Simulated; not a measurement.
# Structure of CsTiCl₃

CsTiCl₃, hexagonal, space group P6₃/mmc (No. 194), with a = 7.357 Å and c = 6.023 Å. The picture shows the structure after relaxing cell and atoms with r²SCAN.

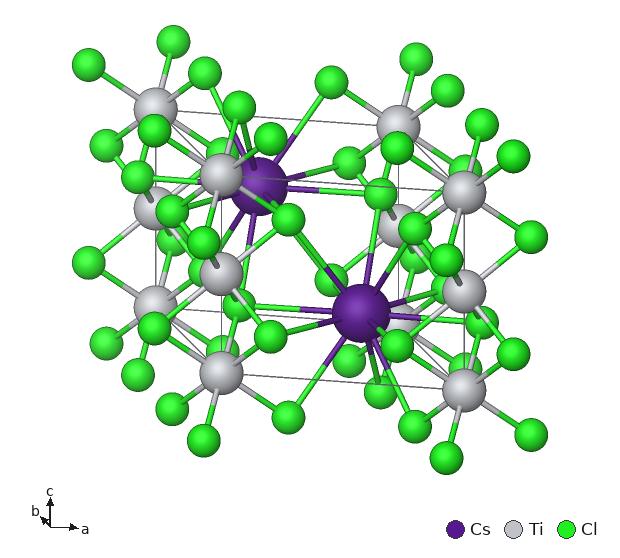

The frame is the conventional cell. Atoms beyond the cell are drawn where they complete the neighbours of those inside.

Around each Cs lie twelve Cl, at the corners of an anticuboctahedron, 3.68–3.74 Å away. Each Ti has six Cl neighbours, 2.53 Å away, at the corners of an octahedron. The TiCl₆ octahedra share faces with one another. Each Cl is bound to four Cs and two Ti. The bonds link all atoms into one three-dimensional net.

The conventional cell holds 2 formula units in 282.3 Å³, which makes a density of 3.38 g/cm³. The structure is taken as given: this run doesn't tell whether it is the form that the compound takes at room conditions.

Measured cost: 2.4 min on 4 threads of Arm Neoverse V2, shared host (cell relaxation, r2SCAN, spin-polarised, CsTiCl3, 10 atoms, k-mesh 6×6×7, cutoff 500 eV).
